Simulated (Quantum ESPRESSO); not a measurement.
# How phonons limit the conductivity of Ag

Ag, cubic, space group Fm3̄m (No. 225), a = 4.144 Å. Computed with PBE in Quantum ESPRESSO: phonons by linear response on 4 × 4 × 4 wavevectors and couplings interpolated to a 40 × 40 × 40 mesh.

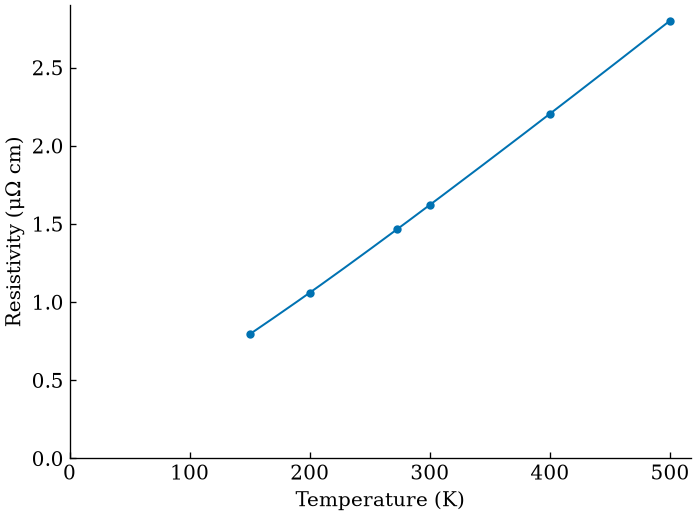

At 300 K scattering by phonons gives 1.62 μΩ cm. The measured value is 1.63 μΩ cm. Above room temperature the resistivity rises as T to the power 1.07, almost in proportion to T. Impurities, defects and surfaces, which add to the resistivity of a real sample, are left out.

Wall times in the study that this comes from, which may hold more runs than are used here (PBE, Ag, 1 atom, cutoff 1115.7 eV), all on 8 MPI ranks of Arm Neoverse N1, shared host:

| program | run | k-mesh | q-mesh | fine q-mesh | dense mesh | wall time |
| --- | --- | --- | --- | --- | --- | --- |
| Quantum ESPRESSO's pw.x | SCF | 12×12×12 | – | – | – | 4.4 s |
| Quantum ESPRESSO's ph.x | phonons by linear response | 12×12×12 | 4×4×4 | – | – | 18 min |
| Quantum ESPRESSO's epw.x | resistivity from the Boltzmann equation | 8×8×8 | 4×4×4 | 20×20×20 | 40×40×40 | 30 min |

Each time is that of one step. Some steps read the files of earlier runs, which need not all be listed here.

[This study's Quantum ESPRESSO runs used version 7.5.]
